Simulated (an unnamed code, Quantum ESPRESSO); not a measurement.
# Optical response of a layer of Te2Mo (model structure)

Wanted: the polarisability per area and the absorbance of a Te2Mo (model structure) sheet. The structure is a model built here, which may or may not match a known phase. The cell is first relaxed with the unnamed code.

Program: Quantum ESPRESSO 7.5. Level of theory: DFT, PBE, plane waves with norm-conserving potentials (PseudoDojo), scalar-relativistic, independent-particle optical response without local fields and without the non-local commutator. Results are calculated unless marked as measured.

## Step 1: The structure

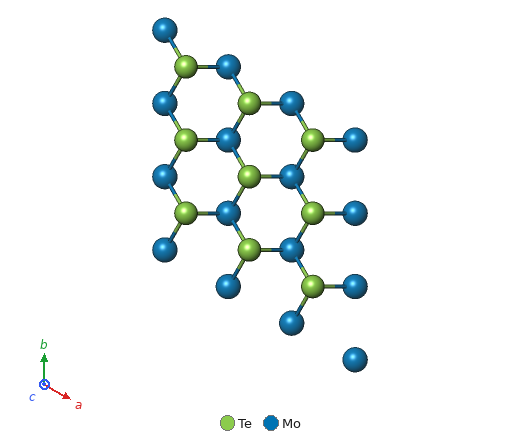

The cell as given, from above (tellurium green, molybdenum blue). 3×3×1 cells are drawn. Bonds to atoms that aren't drawn are left out. Some periodic images of atoms are drawn too.

The cell holds 3 atoms: 2 Te and 1 Mo. Its edges and angles: a = 3.594 Å, b = 3.594 Å, c = 30.959 Å, α = 90.0°, β = 90.0°, γ = 120.0°. All Se replaced by Te in a single layer of MoSe2. Vacuum lies along c. The height across the vacuum is the one that the program set for its solve, not the one typed.

## Step 2: Relaxation

The structure was built or cut out here, so it is relaxed before any spectrum is computed.

This step: DFT, PBE, plane-wave PAW, default files, scalar-relativistic, relaxation (unnamed code).

Contents of input.yaml:

```yaml
crystal:
  lattice:
    - [3.5941655863, -2.9e-09, 0.0]
    - [-1.7970827907, 3.1126387046, 0.0]
    - [0.0, 0.0, 19.30763106]
  atoms:
    - { symbol: Te, position: [0.3333333333, 0.6666666667, 0.59274755] }
    - { symbol: Te, position: [0.3333333333, 0.6666666667, 0.40734783] }
    - { symbol: Mo, position: [0.0, 0.0, 0.50004769] }
  periodic: [true, true, false]
kpoints:
  mp_grid: { grid: [7, 7, 1] }
scf:
  occupations: { method: fermi_dirac, width: 0.05 }
hamiltonian:
  xc: pbe
output:
  forces: true
  stress: true
relax:
  f_tol: 0.02
  max_steps: 50
  cell: {}
```

Started as:

```
$ dft run input.yaml --threads 4 --pin off --max-ram 8192MiB --backend cpu --events-out ev --progress --plain --runs-dir out
```

Numbers of over 12 decimals in the logs are rounded to 6 here.

Output:

```text
Warning: crystal.periodic: the lattice vector that does not repeat stood 0.000° off the slab's normal, 19.308 Å along it as the deck builds it. The run solves the slab on a vector along the normal, 30.959 Å long, with every atom where it was (on the deck's vector they left 15.73 Å outside them, and the widest stretch free of ions among them is 1.79 Å). A fractional position that the run reports is one of the run's ce [...]
crystal.periodic: the lattice vector that does not repeat stood 0.000° off the slab's normal, 19.308 Å along it as the deck builds it. The run solves the slab on a vector along the normal, 30.959 Å long, with every atom where it was (on the deck's vector they left 15.73 Å outside them, and the widest stretch free of ions among them is 1.79 Å). A fractional position that the run reports is one of the run's cell, which [...]
Engine: dft, aarch64-unknown-linux-gnu
Pseudopotentials: kind: paw
Pseudopotential: Te, paw, valence charge 16, recommended cutoff 420 eV (normal), Te.paw
Pseudopotential: Mo, paw, valence charge 14, recommended cutoff 420 eV (normal), Mo.paw
Functional definition: PBE
  parameter kappa = 0.804
  parameter beta = 0.066725
  exchange = pbe_x(kappa = kappa, mu = beta*pi^2/3)
  correlation = pbe_c(beta = beta)
Crystal: 3 atoms, lattice volume = 346.352 Å³
Basis set: ecut = 420 eV, 6679 PW (Γ), exchange–correlation on 50×50×432 points (8 copies of the dense FFT grid, shifted against one another)
Bands: 28, of which v1, the nominal top of the filled ones, is band 23 counted from 1 (22 counted from 0)
Symmetry: 12 space group operations
Space group: P-6m2 (ITA 187), of the structure as read, at distance tolerance 7.0e-5 Å
k-points: 8 of 49 (time reversal used)
Non-local potential: Te, projectors of the file, l = 0: 2, l = 1: 2, l = 2: 2, l = 3: 2
Non-local potential: Mo, projectors of the file, l = 0: 3, l = 1: 2, l = 2: 2, l = 3: 1
PAW form: soft (Blöchl's): semilocal exchange-correlation on the pseudo side does not see the compensation charge
PAW one-centre angular grid: Te, 590 points (default); XC on 64 Gauss nodes
PAW one-centre angular grid: Mo, 590 points (default); XC on 64 Gauss nodes
Initial density: superposition of atomic densities (neutral atoms: chi_scale 0, normalization atom), corrected by the library's trained network
Initial wavefunctions: pseudopotential atomic-orbital guess
Functional: x = pbe(κ = 0.804, μ = 0.219515), c = pbe(β = 0.066725)
SCF iter   1: F=—  HF=-18916.711341 eV  |F-HF|=—  |Δ(HF+E_count)|=         —  Δρ=2.18e-3  dr2=6.16e-3  ethr=1.77e-3  ⟨swp⟩=17.0  Hψ=1711  notcnv=0
preconditioner: auto → Resta (q_TF=auto, 1.949 Å⁻¹)  ε∞=2.4  [insulator: Δε(μ)=1.325 eV  Ē_g=7.096 eV  σ=0.050 eV  W_gap=1.00  n_scr=18 (ndim 8)  ℏωp=8.5 eV  f_vac=0.752  D(μ)=0.00/eV (n_scr^D=0)  ε∞_Penn≈2.4  vacuum switching on, ρ_ref=3.7e-3 e/Å³]
SCF iter   2: F=—  HF=-18916.718100 eV  |F-HF|=—  |Δ(HF+E_count)|=   6.76e-3  Δρ=1.18e-3  dr2=1.55e-3  ethr=1.34e-5  ⟨swp⟩=4.0  Hψ=638  notcnv=0  defer=2
SCF iter   3: F=—  HF=-18916.720630 eV  |F-HF|=—  |Δ(HF+E_count)|=   2.53e-3  Δρ=3.49e-4  dr2=1.43e-3  ethr=3.36e-6  ⟨swp⟩=4.0  Hψ=518  notcnv=0  defer=2
SCF iter   4: F=—  HF=-18916.720619 eV  |F-HF|=—  |Δ(HF+E_count)|=   1.14e-5  Δρ=2.96e-4  dr2=8.38e-4  ethr=3.10e-6  ⟨swp⟩=2.9  Hψ=327  notcnv=0  defer=2
SCF iter   5: F=—  HF=-18916.720542 eV  |F-HF|=—  |Δ(HF+E_count)|=   7.61e-5  Δρ=8.59e-5  dr2=5.86e-5  ethr=1.82e-6  ⟨swp⟩=2.1  Hψ=292  notcnv=0  defer=2
SCF iter   6: F=—  HF=-18916.720609 eV  |F-HF|=—  |Δ(HF+E_count)|=   6.60e-5  Δρ=1.42e-5  dr2=2.01e-6  ethr=1.27e-7  ⟨swp⟩=2.5  Hψ=336  notcnv=0  defer=2
SCF iter   7: F=—  HF=-18916.720609 eV  |F-HF|=—  |Δ(HF+E_count)|=   5.04e-7  Δρ=3.36e-6  dr2=1.01e-7  ethr=4.36e-9  ⟨swp⟩=3.1  Hψ=387  notcnv=0  defer=2
SCF iter   8: F=-18916.720609 eV  HF=-18916.720609 eV  |F-HF|=3.98e-9  |Δ(HF+E_count)|=   1.57e-8  Δρ=5.65e-7  dr2=1.16e-9  ethr=2.17e-10  ⟨swp⟩=6.9  Hψ=963  notcnv=0
SCF 1 converged in 8 iterations: F = -18916.720609 eV  dr2 = 1.16e-9
  greatest PAW one-centre occupation: 0.998 electrons in one spin orbital (limit 2), on the Mo atom at site 2 (counted from 0), in its partial waves of l = 0
relax step   1: F+E_penalty+E_count = -18916.72060904 eV  Δ(F+E_penalty+E_count) = +0.000e0 eV  max|allowed force component| = 5.051e-2 eV/Å  Δτ_max = 0.0000 Å  P = -0.979 N/m  Ω = 346.352 Å³  fix = [c, alpha, beta]  reactions: c -0.000 N/m  (8 SCF iters, dr2 threshold 1.00e-7 eV, accepted)
Crystal: 3 atoms, lattice volume = 336.805 Å³
Basis set: ecut = 420 eV, 6517 PW (Γ), exchange–correlation on 50×50×432 points (8 copies of the dense FFT grid, shifted against one another)
Initial density: handed on by an earlier stage of this run
Initial wavefunctions: those handed on with the density
iter 1 solved again at ethr=1.46e-5 eV; its pass at ethr=3.10e-3 eV (dr2=6.72e-3 eV) is discarded
SCF iter   1: F=—  HF=-18916.726310 eV  |F-HF|=—  |Δ(HF+E_count)|=         —  Δρ=1.21e-3  dr2=6.98e-3  ethr=1.46e-5  ⟨swp⟩=3.0  Hψ=1816  notcnv=0
preconditioner: auto → Resta (q_TF=auto, 1.958 Å⁻¹)  ε∞=2.4  [insulator: Δε(μ)=1.426 eV  Ē_g=7.142 eV  σ=0.050 eV  W_gap=1.00  n_scr=18 (ndim 8)  ℏωp=8.6 eV  f_vac=0.746  D(μ)=0.00/eV (n_scr^D=0)  ε∞_Penn≈2.4  vacuum switching on, ρ_ref=3.7e-3 e/Å³]
SCF iter   2: F=—  HF=-18916.724628 eV  |F-HF|=—  |Δ(HF+E_count)|=   1.68e-3  Δρ=5.56e-4  dr2=6.90e-4  ethr=1.46e-5  ⟨swp⟩=3.8  Hψ=456  notcnv=0
SCF iter   3: F=—  HF=-18916.724581 eV  |F-HF|=—  |Δ(HF+E_count)|=   4.69e-5  Δρ=2.13e-4  dr2=1.52e-4  ethr=1.50e-6  ⟨swp⟩=2.5  Hψ=305  notcnv=0
SCF iter   4: F=—  HF=-18916.724738 eV  |F-HF|=—  |Δ(HF+E_count)|=   1.57e-4  Δρ=2.53e-4  dr2=7.98e-4  ethr=3.31e-7  ⟨swp⟩=3.2  Hψ=395  notcnv=0
SCF iter   5: F=—  HF=-18916.724654 eV  |F-HF|=—  |Δ(HF+E_count)|=   8.43e-5  Δρ=2.03e-5  dr2=2.54e-6  ethr=3.31e-7  ⟨swp⟩=2.9  Hψ=327  notcnv=0
SCF iter   6: F=-18916.724654 eV  HF=-18916.724654 eV  |F-HF|=3.07e-8  |Δ(HF+E_count)|=   4.38e-7  Δρ=7.38e-6  dr2=1.69e-7  ethr=6.52e-10  ⟨swp⟩=5.8  Hψ=1274  notcnv=0
SCF 2 converged in 6 iterations: F = -18916.724654 eV  dr2 = 1.69e-7
relax step   2: F+E_penalty+E_count = -18916.72465424 eV  Δ(F+E_penalty+E_count) = -4.045e-3 eV  max|allowed force component| = 2.303e-1 eV/Å  Δτ_max = 0.0399 Å  P = -0.137 N/m  Ω = 336.805 Å³  energy of the carried Pulay correction = +3.956e-4 eV  fix = [c, alpha, beta]  reactions: c -0.000 N/m  (6 SCF iters, dr2 threshold 3.00e-7 eV, accepted)
Crystal: 3 atoms, lattice volume = 338.649 Å³
Basis set: ecut = 420 eV, 6541 PW (Γ), exchange–correlation on 50×50×432 points (8 copies of the dense FFT grid, shifted against one another)
iter 1 solved again at ethr=5.35e-6 eV; its pass at ethr=3.10e-3 eV (dr2=2.46e-3 eV) is discarded
SCF iter   1: F=—  HF=-18916.729698 eV  |F-HF|=—  |Δ(HF+E_count)|=         —  Δρ=7.37e-4  dr2=2.45e-3  ethr=5.35e-6  ⟨swp⟩=4.0  Hψ=1649  notcnv=0
preconditioner: auto → Resta (q_TF=auto, 1.956 Å⁻¹)  ε∞=2.4  [insulator: Δε(μ)=1.385 eV  Ē_g=7.156 eV  σ=0.050 eV  W_gap=1.00  n_scr=18 (ndim 8)  ℏωp=8.6 eV  f_vac=0.749  D(μ)=0.00/eV (n_scr^D=0)  ε∞_Penn≈2.4  vacuum switching on, ρ_ref=3.7e-3 e/Å³]
SCF iter   2: F=—  HF=-18916.729637 eV  |F-HF|=—  |Δ(HF+E_count)|=   6.11e-5  Δρ=5.86e-4  dr2=3.52e-3  ethr=5.32e-6  ⟨swp⟩=2.2  Hψ=282  notcnv=0
SCF iter   3: F=—  HF=-18916.729302 eV  |F-HF|=—  |Δ(HF+E_count)|=   3.35e-4  Δρ=3.01e-4  dr2=4.01e-4  ethr=5.32e-6  ⟨swp⟩=2.9  Hψ=303  notcnv=0
SCF iter   4: F=—  HF=-18916.729257 eV  |F-HF|=—  |Δ(HF+E_count)|=   4.52e-5  Δρ=1.05e-4  dr2=2.81e-5  ethr=8.72e-7  ⟨swp⟩=2.2  Hψ=302  notcnv=0
SCF iter   5: F=—  HF=-18916.729328 eV  |F-HF|=—  |Δ(HF+E_count)|=   7.16e-5  Δρ=1.85e-5  dr2=1.48e-6  ethr=6.12e-8  ⟨swp⟩=2.5  Hψ=345  notcnv=0
SCF iter   6: F=-18916.729328 eV  HF=-18916.729328 eV  |F-HF|=4.66e-8  |Δ(HF+E_count)|=   1.78e-7  Δρ=3.64e-6  dr2=1.03e-7  ethr=6.52e-10  ⟨swp⟩=7.2  Hψ=1005  notcnv=0
SCF 3 converged in 6 iterations: F = -18916.729328 eV  dr2 = 1.03e-7
relax step   3: F+E_penalty+E_count = -18916.72932835 eV  Δ(F+E_penalty+E_count) = -4.674e-3 eV  max|allowed force component| = 1.311e-2 eV/Å  Δτ_max = 0.0224 Å  P = +0.057 N/m  Ω = 338.649 Å³  energy of the carried Pulay correction = +3.183e-4 eV  fix = [c, alpha, beta]  reactions: c +0.000 N/m  (6 SCF iters, dr2 threshold 3.00e-7 eV, accepted)
[...]
relax step   4: F+E_penalty+E_count = -18916.72934059 eV  Δ(F+E_penalty+E_count) = -1.224e-5 eV  max|allowed force component| = 2.801e-4 eV/Å  Δτ_max = 0.0006 Å  P = +0.007 N/m  Ω = 338.815 Å³  energy of the carried Pulay correction = +3.114e-4 eV  fix = [c, alpha, beta]  reactions: c +0.000 N/m  (5 SCF iters, dr2 threshold 4.43e-9 eV, accepted)
Basis set: ecut = 420 eV, 6541 PW (Γ), exchange–correlation on 48×48×432 points (8 copies of the dense FFT grid, shifted against one another)
Initial wavefunctions: pseudopotential atomic-orbital guess (no wavefunctions were taken with the density)
iter 1 solved again at ethr=1.35e-7 eV; its pass at ethr=3.10e-3 eV (dr2=6.23e-5 eV) is discarded
SCF iter   1: F=—  HF=-18916.728948 eV  |F-HF|=—  |Δ(HF+E_count)|=         —  Δρ=1.36e-5  dr2=8.88e-8  ethr=1.35e-7  ⟨swp⟩=6.5  Hψ=2660  notcnv=0
SCF iter   2: F=—  HF=-18916.729028 eV  |F-HF|=—  |Δ(HF+E_count)|=   7.99e-5  Δρ=6.76e-6  dr2=2.93e-8  ethr=1.93e-10  ⟨swp⟩=4.9  Hψ=649  notcnv=0
SCF iter   3: F=—  HF=-18916.729028 eV  |F-HF|=—  |Δ(HF+E_count)|=   4.82e-8  Δρ=3.86e-6  dr2=1.48e-7  ethr=6.37e-11  ⟨swp⟩=3.0  Hψ=456  notcnv=0  recentre
SCF iter   4: F=—  HF=-18916.729028 eV  |F-HF|=—  |Δ(HF+E_count)|=   1.56e-8  Δρ=1.12e-6  dr2=1.20e-9  ethr=6.37e-11  ⟨swp⟩=3.1  Hψ=355  notcnv=0
SCF iter   5: F=—  HF=-18916.729028 eV  |F-HF|=—  |Δ(HF+E_count)|=   1.16e-9  Δρ=1.51e-7  dr2=4.71e-11  ethr=2.62e-12  ⟨swp⟩=3.9  Hψ=526  notcnv=0
SCF iter   6: F=-18916.729028 eV  HF=-18916.729028 eV  |F-HF|=5.46e-11  |Δ(HF+E_count)|=    0.00e0  Δρ=2.61e-8  dr2=3.58e-12  ethr=1.00e-12  ⟨swp⟩=10.2  Hψ=1405  notcnv=0
SCF 5 converged in 6 iterations: F = -18916.729028 eV  dr2 = 3.58e-12
relax step   5: F+E_penalty+E_count = -18916.72902811 eV  Δ(F+E_penalty+E_count) = +3.125e-4 eV  max|allowed force component| = 3.321e-4 eV/Å  Δτ_max = 0.0000 Å  P = +0.007 N/m  Ω = 338.815 Å³  fix = [c, alpha, beta]  reactions: c +0.000 N/m  stress off target by 7.50e-3 N/m on what of the cell is left free  SCF on the basis re-selected at this cell (its energy is not comparable with the rows above)  (6 SCF iters)
basis re-selected at this cell: Δ(F+E_penalty+E_count) = +3.125e-4 eV, ΔP = +0.001 N/m vs the last step (what re-selecting the basis moved, of the pressure what is left beyond the Pulay correction that the steps carried, after the strain that the cell walked since its last selection, with what the two solves' SCF thresholds leave and, on support functions, any second-order correction that the steps lacked; it is no measure of the basis error at this ecutwfc). The dense FFT grid was sized anew with the basis: this SCF ran on 24×24×216 points, the steps before it on 25×25×216, so part of this shift can come from that change (see relax.cell in the input reference). [rest of the remark cut]
SCF converged after 6 iterations
Free energy (F): -18916.729028 eV
Harris-Foulkes:  -18916.729028 eV  (|F-HF|=5.46e-11)
Internal energy: -18916.729028 eV  (E = F + TS)
E sigma→0 (E₀):  -18916.729028 eV
Entropy (-TS):   -0.000000 eV (-0.000 meV/atom)
Fermi energy:    -4.319037 eV
--- Per-component energies (eV) ---
  E_band       = -1360.385891
  E_kinetic    = 802.732633
  E_local      = -106591.671908  (includes V_loc(G=0)·N_el)
  E_nonlocal   = -476.426767
  E_hartree    = 53123.660296
  E_xc         = -431.955629
  E_vxc        = -437.159060  (∫ρ·V_xc dr)
  E_paw        = -12526.920498  (= ΣΔE_a)
  E_vpaw       = -905.181272  (= ΣTr[D̂ρ^β])
  E_aug_tail   = -0.000321  (compensation charges beyond the density's cutoff)
  E_ewald      = 47183.853167
  E_smearing   = -0.000000  (= −TS)
  E_closure    = 0.000000  (closes the sum)
  Σ components = -18916.729028   (vs F -18916.729028, Δ=0.00e0)
--- Forces (eV/Å), atoms counted from 1 ---
  atom   1  Te     0.00000000    -0.00000000     0.00033209
  atom   2  Te     0.00000000    -0.00000000    -0.00033209
  atom   3  Mo    -0.00000000     0.00000000     0.00000000
  max |Σ_I F_I| component: 2.08e-17 eV/Å
--- 2D stress c σ (N/m, compression-positive) ---
        0.007497       0.000000       0.000000
        0.000000       0.007497       0.000000
        0.000000       0.000000       0.000000
  P = ½ c Tr σ = 0.0075 N/m
--- Relaxed structure (4 steps of the walk, 4 accepted, 1 SCFs on fresh bases) ---
  F+E_penalty+E_count = -18916.72902811 eV   max|allowed force component| = 3.321e-4 eV/Å   (the final SCF, on the basis selected at the relaxed cell)
  cell:  # Å, volume = 338.8155 Å³
    - [3.554848, -2.833172395184489e-9, 0.0]
    - [-1.777424, 3.078589, 0.0]
    - [0.0, 0.0, 30.959259]
  atoms:
    - { symbol: Te, position: [0.333333, 0.666667, 0.370251] }
    - { symbol: Te, position: [0.333333, 0.666667, 0.253455] }
    - { symbol: Mo, position: [4.111937129797068e-18, 3.2895497025451866e-17, 0.311853] }
```

The job ended after 8.8 s (4 threads of Arm Neoverse V1, shared host; peak memory 0.61 GiB; 32 s of CPU time).

With the open boundary the program solves in a cell lengthened to 31.0 Å along the normal; volumes below are of that cell.

Relaxation path:

| step | energy less that of the first step (eV) | largest force component (eV/Å) | volume (Å³) |
| --- | --- | --- | --- |
| 1 | 0.0000 | 0.0505 | 346.35 |
| 2 | -0.0040 | 0.2303 | 336.80 |
| 3 | -0.0087 | 0.0131 | 338.65 |
| 4 | -0.0087 | 0.0003 | 338.82 |
| 5* | -0.0084 | 0.0003 | 338.82 |

Relaxation steps marked * repeat the geometry before them on a plane-wave basis chosen anew for their cell, so energy and pressure can jump there.

Forces are held to the 12 operations that the run works with; a distortion that breaks them can't arise in this run.

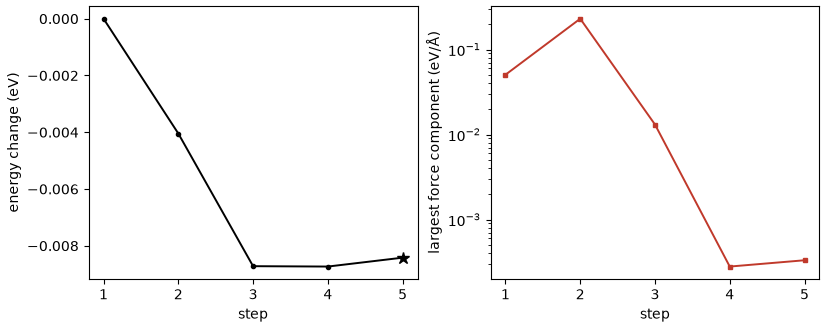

Energy and largest force along the relaxation. Stars mark steps on a basis chosen anew.

```
cell as run  before  after  change
      a (Å)   3.594  3.555  -1.1 %
      b (Å)   3.594  3.555  -1.1 %
```

The atoms that moved most (Å, along periodic axes as changes of fractional coordinates times the final cell, across vacuum about the mean position):

```
atom     dx     dy      dz  length
 Te2  0.000  0.000  -0.018   0.018
 Te1  0.000  0.000   0.018   0.018
```

The relaxed structure:

```xyz
3
Lattice="3.5548 0.0000 0.0000 -1.7774 3.0786 0.0000 0.0000 0.0000 30.9593" Properties=species:S:1:pos:R:3
Te    0.0000    2.0524   11.4627
Te    0.0000    2.0524    7.8468
Mo    0.0000    0.0000    9.6547
```

The relaxation ends with a largest force component of 3.3e-4 eV/Å.

(Part 1 of 4 ends here.)

[Machine, clock, banner and «Message from routine» lines are left out of the logs.]

[Logs are printed without paths, hosts, clocks, repeated set-up lines and the standing remarks that a program may print on its own settings, such as how far it seeks lower states.]

[Hosts, paths, dates, database ids (printed as entryN), source tags and the programs' standing remarks are cut or masked in the printed files.]
